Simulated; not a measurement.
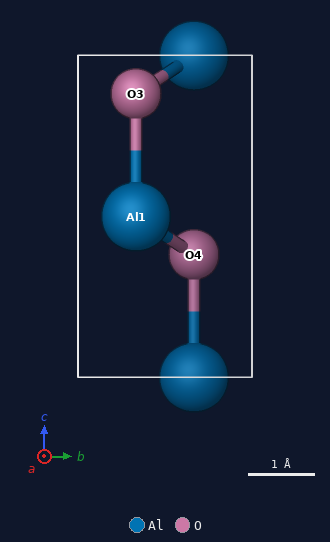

*The starting structure (ball-and-stick view of the cell of the calculation, along the a axis; atoms are numbered from 1 in the order of the input). An atom can appear more than once, as a periodic image.*

Near neighbours in the periodic cell (some may lie outside the picture): Al has 4 O at 1.86 to 1.87 Å; O has 4 Al at 1.86 to 1.87 Å.

**AlO: geometry relaxation (part 1 of 2)**

- system: AlO (P6₃mc, 4 atoms in the cell)
- method: DFT r2SCAN, scalar-relativistic, plane waves, PAW, no spin polarisation

The structure was made by swapping elements on the sites of another compound; it need not be a known phase. It belongs to a series of runs on one base structure; here: N -> O on all its sites, cell and atoms relaxed. Figures and captions count atoms from 1; the log counts them from 0 in places.

Input
```yaml
crystal:
  lattice:
    - [3.0552397066, 0.0, 0.0]
    - [-1.5276198533, 2.6459152005, 0.0]
    - [0.0, 0.0, 4.8961120076]
  atoms:
    - { symbol: Al, position: [0.6666666667, 0.3333333333, 0.499204992] }
    - { symbol: Al, position: [0.3333333333, 0.6666666667, 0.999204992] }
    - { symbol: O, position: [0.6666666667, 0.3333333333, 0.880795008] }
    - { symbol: O, position: [0.3333333333, 0.6666666667, 0.380795008] }
basis:
  ecutwfc: 500
kpoints:
  mp_grid: { grid: [6, 6, 4] }
hamiltonian:
  xc: r2scan
scf:
  occupations: { method: gaussian, width: 0.1 }
output:
  forces: true
  stress: true
  eigenvalues: true
relax:
  adjacent_minimum: "off"
  f_tol: 0.05
  max_steps: 60
  cell: { stress_tol: 0.5 }
```

Machine: 1 thread of Oxide Virtual Turin-like (Zen 5), 32 GiB of memory available, shared host.

Launch command:
```bash
dft run input.yaml --threads 1 --pin off --max-ram 2560MiB --backend cpu --events-out ev --progress --plain --runs-dir out
```

Log
```
Engine: dft, x86_64-unknown-linux-gnu
Pseudopotentials: kind: paw
Pseudopotential: Al, paw, valence charge 3, recommended cutoff 500 eV (meta_gga), Al.paw
Pseudopotential: O, paw, valence charge 6, recommended cutoff 500 eV (meta_gga), O.paw
Functional definition: r2SCAN
  parameter k0 = 0.174
  parameter k1 = 0.065
  parameter a1 = 4.9479
  exchange = r2scan_x(k0 = k0, k1 = k1, a1 = a1)
  correlation = r2scan_c
Crystal: 4 atoms, lattice volume = 39.580 Å³
Basis set: ecut = 500 eV, 989 PW (Γ), exchange–correlation on 96×96×144 points (64 copies of the dense FFT grid, shifted against one another)
Bands: 13, of which v1, the nominal top of the filled ones, is band 9 counted from 1 (8 counted from 0)
Symmetry: 12 space group operations
Space group: P63mc (ITA 186), of the structure as read, at distance tolerance 3.4e-5 Å
k-points: 21 of 144 (time reversal used)
Non-local potential: Al, projectors of the file, l = 0: 2, l = 1: 2, l = 2: 1
Non-local potential: O, projectors of the file, l = 0: 2, l = 1: 2, l = 2: 1
PAW form: soft (Blöchl's): semilocal exchange-correlation on the pseudo side does not see the compensation charge
PAW frozen core: Al, regenerated for the run's functional (the file was generated under x = pbe(κ = 0.804, μ = 0.2195149727645171), c = pbe(β = 0.06672455060314922))
PAW frozen core: O, regenerated for the run's functional (the file was generated under x = pbe(κ = 0.804, μ = 0.2195149727645171), c = pbe(β = 0.06672455060314922))
PAW one-centre angular grid: Al, 302 points (default); XC on 160 Gauss nodes
PAW one-centre angular grid: O, 302 points (default); XC on 160 Gauss nodes
Initial density: superposition of atomic densities (neutral atoms: chi_scale 0, normalization atom), corrected by the library's trained network
Initial wavefunctions: pseudopotential atomic-orbital guess
Functional: x = r2scan, c = r2scan; τ floored in thin density (d = 2e-4 eV/Å³)
SCF iter   1: F=—  HF=-2218.504506 eV  |F-HF|=—  |Δ(HF+E_count)|=         —  Δρ=7.66e-3  dr2=1.41e-2  dr2_τ=2.00e-1  ethr=1.77e-3  ⟨swp⟩=5.6  Hψ=1716  notcnv=0
preconditioner: auto → none  [metal: Δε(μ)=0.063 eV  Ē_g=12.523 eV  σ=0.100 eV  W_gap=0.35  n_scr=8 (ndim 8)  ℏωp=22.1 eV  f_vac=0.000  D(μ)=2.76/eV (n_scr^D=34)  sad-step TF]
SCF iter   2: F=—  HF=-2218.679381 eV  |F-HF|=—  |Δ(HF+E_count)|=   1.75e-1  Δρ=5.26e-3  dr2=9.65e-3  dr2_τ=4.68e-4  ethr=7.83e-5  ⟨swp⟩=2.0  Hψ=714  notcnv=0  defer=1
SCF iter   3: F=—  HF=-2218.682193 eV  |F-HF|=—  |Δ(HF+E_count)|=   2.81e-3  Δρ=2.70e-3  dr2=1.73e-3  dr2_τ=1.70e-4  ethr=5.36e-5  ⟨swp⟩=2.6  Hψ=459  notcnv=0  defer=1
SCF iter   4: F=—  HF=-2218.682771 eV  |F-HF|=—  |Δ(HF+E_count)|=   5.78e-4  Δρ=8.08e-4  dr2=2.51e-4  dr2_τ=8.91e-6  ethr=9.61e-6  ⟨swp⟩=2.2  Hψ=430  notcnv=0  defer=1
SCF iter   5: F=—  HF=-2218.682761 eV  |F-HF|=—  |Δ(HF+E_count)|=   1.01e-5  Δρ=1.85e-4  dr2=1.19e-5  dr2_τ=4.98e-7  ethr=1.40e-6  ⟨swp⟩=2.8  Hψ=451  notcnv=0  defer=1
SCF iter   6: F=—  HF=-2218.682766 eV  |F-HF|=—  |Δ(HF+E_count)|=   4.93e-6  Δρ=1.99e-5  dr2=1.12e-7  dr2_τ=1.35e-8  ethr=6.61e-8  ⟨swp⟩=2.0  Hψ=419  notcnv=0  defer=1
SCF iter   7: F=-2218.682766 eV  HF=-2218.682766 eV  |F-HF|=5.20e-9  |Δ(HF+E_count)|=   2.03e-9  Δρ=3.00e-6  dr2=2.06e-9  dr2_τ=1.60e-10  ethr=5.56e-10  ⟨swp⟩=5.7  Hψ=1438  notcnv=0
SCF 1 converged in 7 iterations: F = -2218.682766 eV  dr2 = 2.06e-9
  greatest PAW one-centre occupation: 0.892 electrons in one spin orbital (limit 2), on the O atom at site 3 (counted from 0), in its partial waves of l = 0
relax step   1: F+E_penalty+E_count = -2218.68276593 eV  Δ(F+E_penalty+E_count) = +0.000e0 eV  max|allowed force component| = 4.481e-1 eV/Å  Δτ_max = 0.0000 Å  P = +28.908 GPa  Ω = 39.580 Å³  (7 SCF iters, dr2 threshold 1.00e-7 eV, accepted)
Crystal: 4 atoms, lattice volume = 41.915 Å³
Basis set: ecut = 500 eV, 1099 PW (Γ), exchange–correlation on 96×96×144 points (64 copies of the dense FFT grid, shifted against one another)
Initial density: handed on by an earlier stage of this run
Initial wavefunctions: those handed on with the density
iter 1 solved again at ethr=1.61e-4 eV; its pass at ethr=3.10e-3 eV (dr2=2.91e-2 eV) is discarded
SCF iter   1: F=—  HF=-2219.098941 eV  |F-HF|=—  |Δ(HF+E_count)|=         —  Δρ=9.06e-3  dr2=2.88e-2  dr2_τ=1.05e-1  ethr=1.61e-4  ⟨swp⟩=1.0  Hψ=1950  notcnv=0
preconditioner: auto → none  [insulator: Δε(μ)=0.145 eV  Ē_g=11.948 eV  σ=0.100 eV  W_gap=0.57  n_scr=8 (ndim 8)  ℏωp=21.5 eV  f_vac=0.000  D(μ)=2.60/eV (n_scr^D=22)  ε∞_Penn≈4.2]
SCF iter   2: F=—  HF=-2219.179204 eV  |F-HF|=—  |Δ(HF+E_count)|=   8.03e-2  Δρ=3.19e-3  dr2=1.73e-3  dr2_τ=9.45e-4  ethr=1.60e-4  ⟨swp⟩=2.0  Hψ=546  notcnv=0
SCF iter   3: F=—  HF=-2219.179384 eV  |F-HF|=—  |Δ(HF+E_count)|=   1.81e-4  Δρ=1.33e-3  dr2=4.19e-4  dr2_τ=2.36e-5  ethr=9.61e-6  ⟨swp⟩=2.5  Hψ=460  notcnv=0
SCF iter   4: F=—  HF=-2219.179630 eV  |F-HF|=—  |Δ(HF+E_count)|=   2.46e-4  Δρ=5.41e-4  dr2=7.34e-5  dr2_τ=9.96e-6  ethr=2.33e-6  ⟨swp⟩=2.0  Hψ=428  notcnv=0
SCF iter   5: F=—  HF=-2219.179635 eV  |F-HF|=—  |Δ(HF+E_count)|=   5.33e-6  Δρ=1.92e-4  dr2=1.14e-5  dr2_τ=5.69e-7  ethr=4.08e-7  ⟨swp⟩=2.9  Hψ=424  notcnv=0
SCF iter   6: F=—  HF=-2219.179635 eV  |F-HF|=—  |Δ(HF+E_count)|=   3.55e-8  Δρ=3.82e-5  dr2=5.17e-7  dr2_τ=6.23e-8  ethr=6.33e-8  ⟨swp⟩=2.0  Hψ=425  notcnv=0
SCF iter   7: F=-2219.179635 eV  HF=-2219.179635 eV  |F-HF|=3.20e-8  |Δ(HF+E_count)|=   5.12e-8  Δρ=1.18e-5  dr2=5.03e-8  dr2_τ=1.96e-9  ethr=2.22e-9  ⟨swp⟩=5.1  Hψ=1350  notcnv=0
SCF 2 converged in 7 iterations: F = -2219.179635 eV  dr2 = 5.03e-8
  greatest PAW one-centre occupation: 0.889 electrons in one spin orbital (limit 2), on the O atom at site 3 (counted from 0), in its partial waves of l = 0
relax step   2: F+E_penalty+E_count = -2219.17963532 eV  Δ(F+E_penalty+E_count) = -4.969e-1 eV  max|allowed force component| = 4.336e-1 eV/Å  Δτ_max = 0.0239 Å  P = +15.396 GPa  Ω = 41.915 Å³  energy of the carried Pulay correction = -1.121e-3 eV  (7 SCF iters, dr2 threshold 4.00e-7 eV, accepted)
Crystal: 4 atoms, lattice volume = 43.878 Å³
Basis set: ecut = 500 eV, 1135 PW (Γ), exchange–correlation on 96×96×144 points (64 copies of the dense FFT grid, shifted against one another)
iter 1 solved again at ethr=1.26e-4 eV; its pass at ethr=3.10e-3 eV (dr2=2.26e-2 eV) is discarded
SCF iter   1: F=—  HF=-2219.415932 eV  |F-HF|=—  |Δ(HF+E_count)|=         —  Δρ=7.92e-3  dr2=2.23e-2  dr2_τ=1.26e-1  ethr=1.26e-4  ⟨swp⟩=1.0  Hψ=1916  notcnv=0
preconditioner: auto → none  [insulator: Δε(μ)=0.168 eV  Ē_g=11.559 eV  σ=0.100 eV  W_gap=0.66  n_scr=4 (ndim 8)  ℏωp=21.0 eV  f_vac=0.000  D(μ)=2.55/eV (n_scr^D=22)  ε∞_Penn≈4.3]
SCF iter   2: F=—  HF=-2219.488383 eV  |F-HF|=—  |Δ(HF+E_count)|=   7.25e-2  Δρ=3.00e-3  dr2=1.62e-3  dr2_τ=7.43e-4  ethr=1.24e-4  ⟨swp⟩=2.0  Hψ=546  notcnv=0
SCF iter   3: F=—  HF=-2219.488377 eV  |F-HF|=—  |Δ(HF+E_count)|=   5.70e-6  Δρ=1.29e-3  dr2=3.34e-4  dr2_τ=2.61e-5  ethr=8.98e-6  ⟨swp⟩=2.4  Hψ=465  notcnv=0
SCF iter   4: F=—  HF=-2219.488530 eV  |F-HF|=—  |Δ(HF+E_count)|=   1.53e-4  Δρ=4.56e-4  dr2=4.80e-5  dr2_τ=6.94e-6  ethr=1.85e-6  ⟨swp⟩=2.0  Hψ=420  notcnv=0
SCF iter   5: F=—  HF=-2219.488538 eV  |F-HF|=—  |Δ(HF+E_count)|=   7.99e-6  Δρ=1.42e-4  dr2=6.16e-6  dr2_τ=3.33e-7  ethr=2.66e-7  ⟨swp⟩=2.7  Hψ=427  notcnv=0
SCF iter   6: F=-2219.488539 eV  HF=-2219.488539 eV  |F-HF|=2.24e-9  |Δ(HF+E_count)|=   1.04e-6  Δρ=1.21e-5  dr2=4.95e-8  dr2_τ=8.72e-9  ethr=2.22e-9  ⟨swp⟩=3.5  Hψ=1334  notcnv=0
SCF 3 converged in 6 iterations: F = -2219.488539 eV  dr2 = 4.95e-8
  greatest PAW one-centre occupation: 0.886 electrons in one spin orbital (limit 2), on the O atom at site 3 (counted from 0), in its partial waves of l = 0
relax step   3: F+E_penalty+E_count = -2219.48853878 eV  Δ(F+E_penalty+E_count) = -3.089e-1 eV  max|allowed force component| = 2.489e-1 eV/Å  Δτ_max = 0.0301 Å  P = +5.402 GPa  Ω = 43.878 Å³  energy of the carried Pulay correction = -2.016e-3 eV  (6 SCF iters, dr2 threshold 4.00e-7 eV, accepted)
Crystal: 4 atoms, lattice volume = 44.671 Å³
Basis set: ecut = 500 eV, 1149 PW (Γ), exchange–correlation on 96×96×144 points (64 copies of the dense FFT grid, shifted against one another)
iter 1 solved again at ethr=5.42e-5 eV; its pass at ethr=3.10e-3 eV (dr2=9.76e-3 eV) is discarded
SCF iter   1: F=—  HF=-2219.623899 eV  |F-HF|=—  |Δ(HF+E_count)|=         —  Δρ=5.82e-3  dr2=9.45e-3  dr2_τ=1.26e-1  ethr=5.42e-5  ⟨swp⟩=1.0  Hψ=1933  notcnv=0
preconditioner: auto → none  [insulator: Δε(μ)=0.122 eV  Ē_g=11.370 eV  σ=0.100 eV  W_gap=0.53  n_scr=4 (ndim 8)  ℏωp=20.8 eV  f_vac=0.000  D(μ)=1.99/eV (n_scr^D=22)  ε∞_Penn≈4.3]
SCF iter   2: F=—  HF=-2219.677323 eV  |F-HF|=—  |Δ(HF+E_count)|=   5.34e-2  Δρ=2.54e-3  dr2=9.80e-4  dr2_τ=2.63e-4  ethr=5.25e-5  ⟨swp⟩=2.0  Hψ=543  notcnv=0
SCF iter   3: F=—  HF=-2219.677513 eV  |F-HF|=—  |Δ(HF+E_count)|=   1.91e-4  Δρ=1.29e-3  dr2=2.39e-4  dr2_τ=2.84e-5  ethr=5.45e-6  ⟨swp⟩=2.4  Hψ=452  notcnv=0
SCF iter   4: F=—  HF=-2219.677658 eV  |F-HF|=—  |Δ(HF+E_count)|=   1.45e-4  Δρ=4.98e-4  dr2=3.57e-5  dr2_τ=4.53e-6  ethr=1.33e-6  ⟨swp⟩=2.4  Hψ=439  notcnv=0
SCF iter   5: F=—  HF=-2219.677690 eV  |F-HF|=—  |Δ(HF+E_count)|=   3.17e-5  Δρ=1.43e-4  dr2=4.42e-6  dr2_τ=3.62e-7  ethr=1.98e-7  ⟨swp⟩=2.2  Hψ=438  notcnv=0
SCF iter   6: F=-2219.677694 eV  HF=-2219.677694 eV  |F-HF|=5.54e-8  |Δ(HF+E_count)|=   3.80e-6  Δρ=2.03e-5  dr2=6.40e-8  dr2_τ=5.65e-9  ethr=2.22e-9  ⟨swp⟩=3.7  Hψ=1296  notcnv=0
SCF 4 converged in 6 iterations: F = -2219.677694 eV  dr2 = 6.40e-8
  greatest PAW one-centre occupation: 0.883 electrons in one spin orbital (limit 2), on the O atom at site 3 (counted from 0), in its partial waves of l = 0
relax step   4: F+E_penalty+E_count = -2219.67769360 eV  Δ(F+E_penalty+E_count) = -1.892e-1 eV  max|allowed force component| = 1.355e-2 eV/Å  Δτ_max = 0.0328 Å  P = -0.025 GPa  Ω = 44.671 Å³  energy of the carried Pulay correction = -2.365e-3 eV  (6 SCF iters, dr2 threshold 4.00e-7 eV, accepted)
Crystal: 4 atoms, lattice volume = 44.246 Å³
Basis set: ecut = 500 eV, 1137 PW (Γ), exchange–correlation on 96×96×144 points (64 copies of the dense FFT grid, shifted against one another)
iter 1 solved again at ethr=2.28e-5 eV; its pass at ethr=3.10e-3 eV (dr2=4.10e-3 eV) is discarded
SCF iter   1: F=—  HF=-2219.736847 eV  |F-HF|=—  |Δ(HF+E_count)|=         —  Δρ=5.15e-3  dr2=4.30e-3  dr2_τ=1.00e-1  ethr=2.28e-5  ⟨swp⟩=1.4  Hψ=1952  notcnv=0
preconditioner: auto → none  [insulator: Δε(μ)=0.204 eV  Ē_g=14.627 eV  σ=0.100 eV  W_gap=0.76  n_scr=4 (ndim 8)  ℏωp=23.5 eV  f_vac=0.000  D(μ)=1.54/eV (n_scr^D=10)  ε∞_Penn≈3.6]
SCF iter   2: F=—  HF=-2219.774194 eV  |F-HF|=—  |Δ(HF+E_count)|=   3.73e-2  Δρ=2.78e-3  dr2=9.01e-4  dr2_τ=8.24e-5  ethr=2.28e-5  ⟨swp⟩=2.0  Hψ=546  notcnv=0
SCF iter   3: F=—  HF=-2219.774784 eV  |F-HF|=—  |Δ(HF+E_count)|=   5.90e-4  Δρ=1.12e-3  dr2=2.33e-4  dr2_τ=3.76e-5  ethr=5.01e-6  ⟨swp⟩=2.2  Hψ=430  notcnv=0
SCF iter   4: F=—  HF=-2219.774868 eV  |F-HF|=—  |Δ(HF+E_count)|=   8.35e-5  Δρ=2.69e-4  dr2=2.20e-5  dr2_τ=3.59e-6  ethr=1.30e-6  ⟨swp⟩=2.1  Hψ=428  notcnv=0
SCF iter   5: F=—  HF=-2219.774866 eV  |F-HF|=—  |Δ(HF+E_count)|=   1.78e-6  Δρ=5.84e-5  dr2=6.52e-7  dr2_τ=5.96e-8  ethr=1.22e-7  ⟨swp⟩=2.2  Hψ=419  notcnv=0
SCF iter   6: F=-2219.774867 eV  HF=-2219.774867 eV  |F-HF|=6.10e-8  |Δ(HF+E_count)|=   1.50e-6  Δρ=1.00e-5  dr2=2.26e-8  dr2_τ=2.94e-9  ethr=2.22e-9  ⟨swp⟩=5.8  Hψ=1383  notcnv=0
SCF 5 converged in 6 iterations: F = -2219.774867 eV  dr2 = 2.26e-8
  greatest PAW one-centre occupation: 0.880 electrons in one spin orbital (limit 2), on the O atom at site 3 (counted from 0), in its partial waves of l = 0
relax step   5: F+E_penalty+E_count = -2219.77486731 eV  Δ(F+E_penalty+E_count) = -9.717e-2 eV  max|allowed force component| = 3.262e-1 eV/Å  Δτ_max = 0.0282 Å  P = -1.922 GPa  Ω = 44.246 Å³  energy of the carried Pulay correction = -2.179e-3 eV  (6 SCF iters, dr2 threshold 4.00e-7 eV, accepted)
Crystal: 4 atoms, lattice volume = 44.160 Å³
Basis set: ecut = 500 eV, 1125 PW (Γ), exchange–correlation on 96×96×144 points (64 copies of the dense FFT grid, shifted against one another)
iter 1 solved again at ethr=3.47e-5 eV; its pass at ethr=3.10e-3 eV (dr2=6.24e-3 eV) is discarded
SCF iter   1: F=—  HF=-2219.794086 eV  |F-HF|=—  |Δ(HF+E_count)|=         —  Δρ=3.86e-3  dr2=6.34e-3  dr2_τ=4.80e-2  ethr=3.47e-5  ⟨swp⟩=1.0  Hψ=1904  notcnv=0
preconditioner: auto → none  [insulator: Δε(μ)=0.141 eV  Ē_g=11.390 eV  σ=0.100 eV  W_gap=0.61  n_scr=4 (ndim 8)  ℏωp=20.9 eV  f_vac=0.000  D(μ)=2.02/eV (n_scr^D=22)  ε∞_Penn≈4.4]
SCF iter   2: F=—  HF=-2219.801166 eV  |F-HF|=—  |Δ(HF+E_count)|=   7.08e-3  Δρ=1.79e-3  dr2=8.19e-4  dr2_τ=9.23e-5  ethr=3.47e-5  ⟨swp⟩=2.0  Hψ=432  notcnv=0
SCF iter   3: F=—  HF=-2219.801359 eV  |F-HF|=—  |Δ(HF+E_count)|=   1.93e-4  Δρ=4.99e-4  dr2=5.76e-5  dr2_τ=6.61e-6  ethr=4.55e-6  ⟨swp⟩=2.1  Hψ=422  notcnv=0
SCF iter   4: F=—  HF=-2219.801398 eV  |F-HF|=—  |Δ(HF+E_count)|=   3.88e-5  Δρ=3.81e-4  dr2=4.91e-5  dr2_τ=6.44e-6  ethr=3.20e-7  ⟨swp⟩=2.0  Hψ=459  notcnv=0
SCF iter   5: F=-2219.801387 eV  HF=-2219.801386 eV  |F-HF|=4.86e-7  |Δ(HF+E_count)|=   1.16e-5  Δρ=3.79e-5  dr2=3.55e-7  dr2_τ=5.67e-8  ethr=2.22e-9  ⟨swp⟩=4.9  Hψ=1664  notcnv=0
SCF 6 converged in 5 iterations: F = -2219.801387 eV  dr2 = 3.55e-7
relax step   6: F+E_penalty+E_count = -2219.80138686 eV  Δ(F+E_penalty+E_count) = -2.652e-2 eV  max|allowed force component| = 6.722e-2 eV/Å  Δτ_max = 0.0172 Å  P = -1.358 GPa  Ω = 44.160 Å³  energy of the carried Pulay correction = -2.141e-3 eV  (5 SCF iters, dr2 threshold 4.00e-7 eV, accepted)
Crystal: 4 atoms, lattice volume = 43.816 Å³
iter 1 solved again at ethr=2.91e-6 eV; its pass at ethr=3.10e-3 eV (dr2=5.24e-4 eV) is discarded
SCF iter   1: F=—  HF=-2219.802899 eV  |F-HF|=—  |Δ(HF+E_count)|=         —  Δρ=1.19e-3  dr2=5.44e-4  dr2_τ=1.79e-3  ethr=2.91e-6  ⟨swp⟩=2.1  Hψ=1761  notcnv=0
preconditioner: auto → none  [insulator: Δε(μ)=0.141 eV  Ē_g=14.612 eV  σ=0.100 eV  W_gap=0.61  n_scr=4 (ndim 8)  ℏωp=23.4 eV  f_vac=0.000  D(μ)=2.01/eV (n_scr^D=22)  ε∞_Penn≈3.6]
SCF iter   2: F=—  HF=-2219.803432 eV  |F-HF|=—  |Δ(HF+E_count)|=   5.33e-4  Δρ=4.81e-4  dr2=6.13e-5  dr2_τ=1.89e-5  ethr=2.91e-6  ⟨swp⟩=2.0  Hψ=464  notcnv=0
SCF iter   3: F=—  HF=-2219.803431 eV  |F-HF|=—  |Δ(HF+E_count)|=   1.06e-6  Δρ=2.00e-4  dr2=1.27e-5  dr2_τ=1.75e-6  ethr=3.40e-7  ⟨swp⟩=2.1  Hψ=425  notcnv=0
SCF iter   4: F=—  HF=-2219.803434 eV  |F-HF|=—  |Δ(HF+E_count)|=   2.33e-6  Δρ=6.29e-5  dr2=9.14e-7  dr2_τ=1.10e-7  ethr=7.06e-8  ⟨swp⟩=2.1  Hψ=433  notcnv=0
SCF iter   5: F=-2219.803434 eV  HF=-2219.803434 eV  |F-HF|=9.96e-9  |Δ(HF+E_count)|=   1.93e-7  Δρ=9.21e-6  dr2=2.88e-8  dr2_τ=2.78e-9  ethr=2.22e-9  ⟨swp⟩=5.5  Hψ=1402  notcnv=0
SCF 7 converged in 5 iterations: F = -2219.803434 eV  dr2 = 2.88e-8
relax step   7: F+E_penalty+E_count = -2219.80343395 eV  Δ(F+E_penalty+E_count) = -2.047e-3 eV  max|allowed force component| = 7.246e-4 eV/Å  Δτ_max = 0.0025 Å  P = +0.020 GPa  Ω = 43.816 Å³  energy of the carried Pulay correction = -1.988e-3 eV  (5 SCF iters, dr2 threshold 4.00e-7 eV, accepted)
Basis set: ecut = 500 eV, 1125 PW (Γ), exchange–correlation on 96×96×180 points (64 copies of the dense FFT grid, shifted against one another)
Initial wavefunctions: pseudopotential atomic-orbital guess (no wavefunctions were taken with the density)
iter 1 solved again at ethr=3.67e-7 eV; its pass at ethr=3.10e-3 eV (dr2=6.60e-5 eV) is discarded
```

The r2SCAN cell relaxation behind this (4 atoms in its input) took 37 s (wall time) on one thread of virtual AMD Turin (Zen 5). The machine was shared with other jobs. The program was a development build.
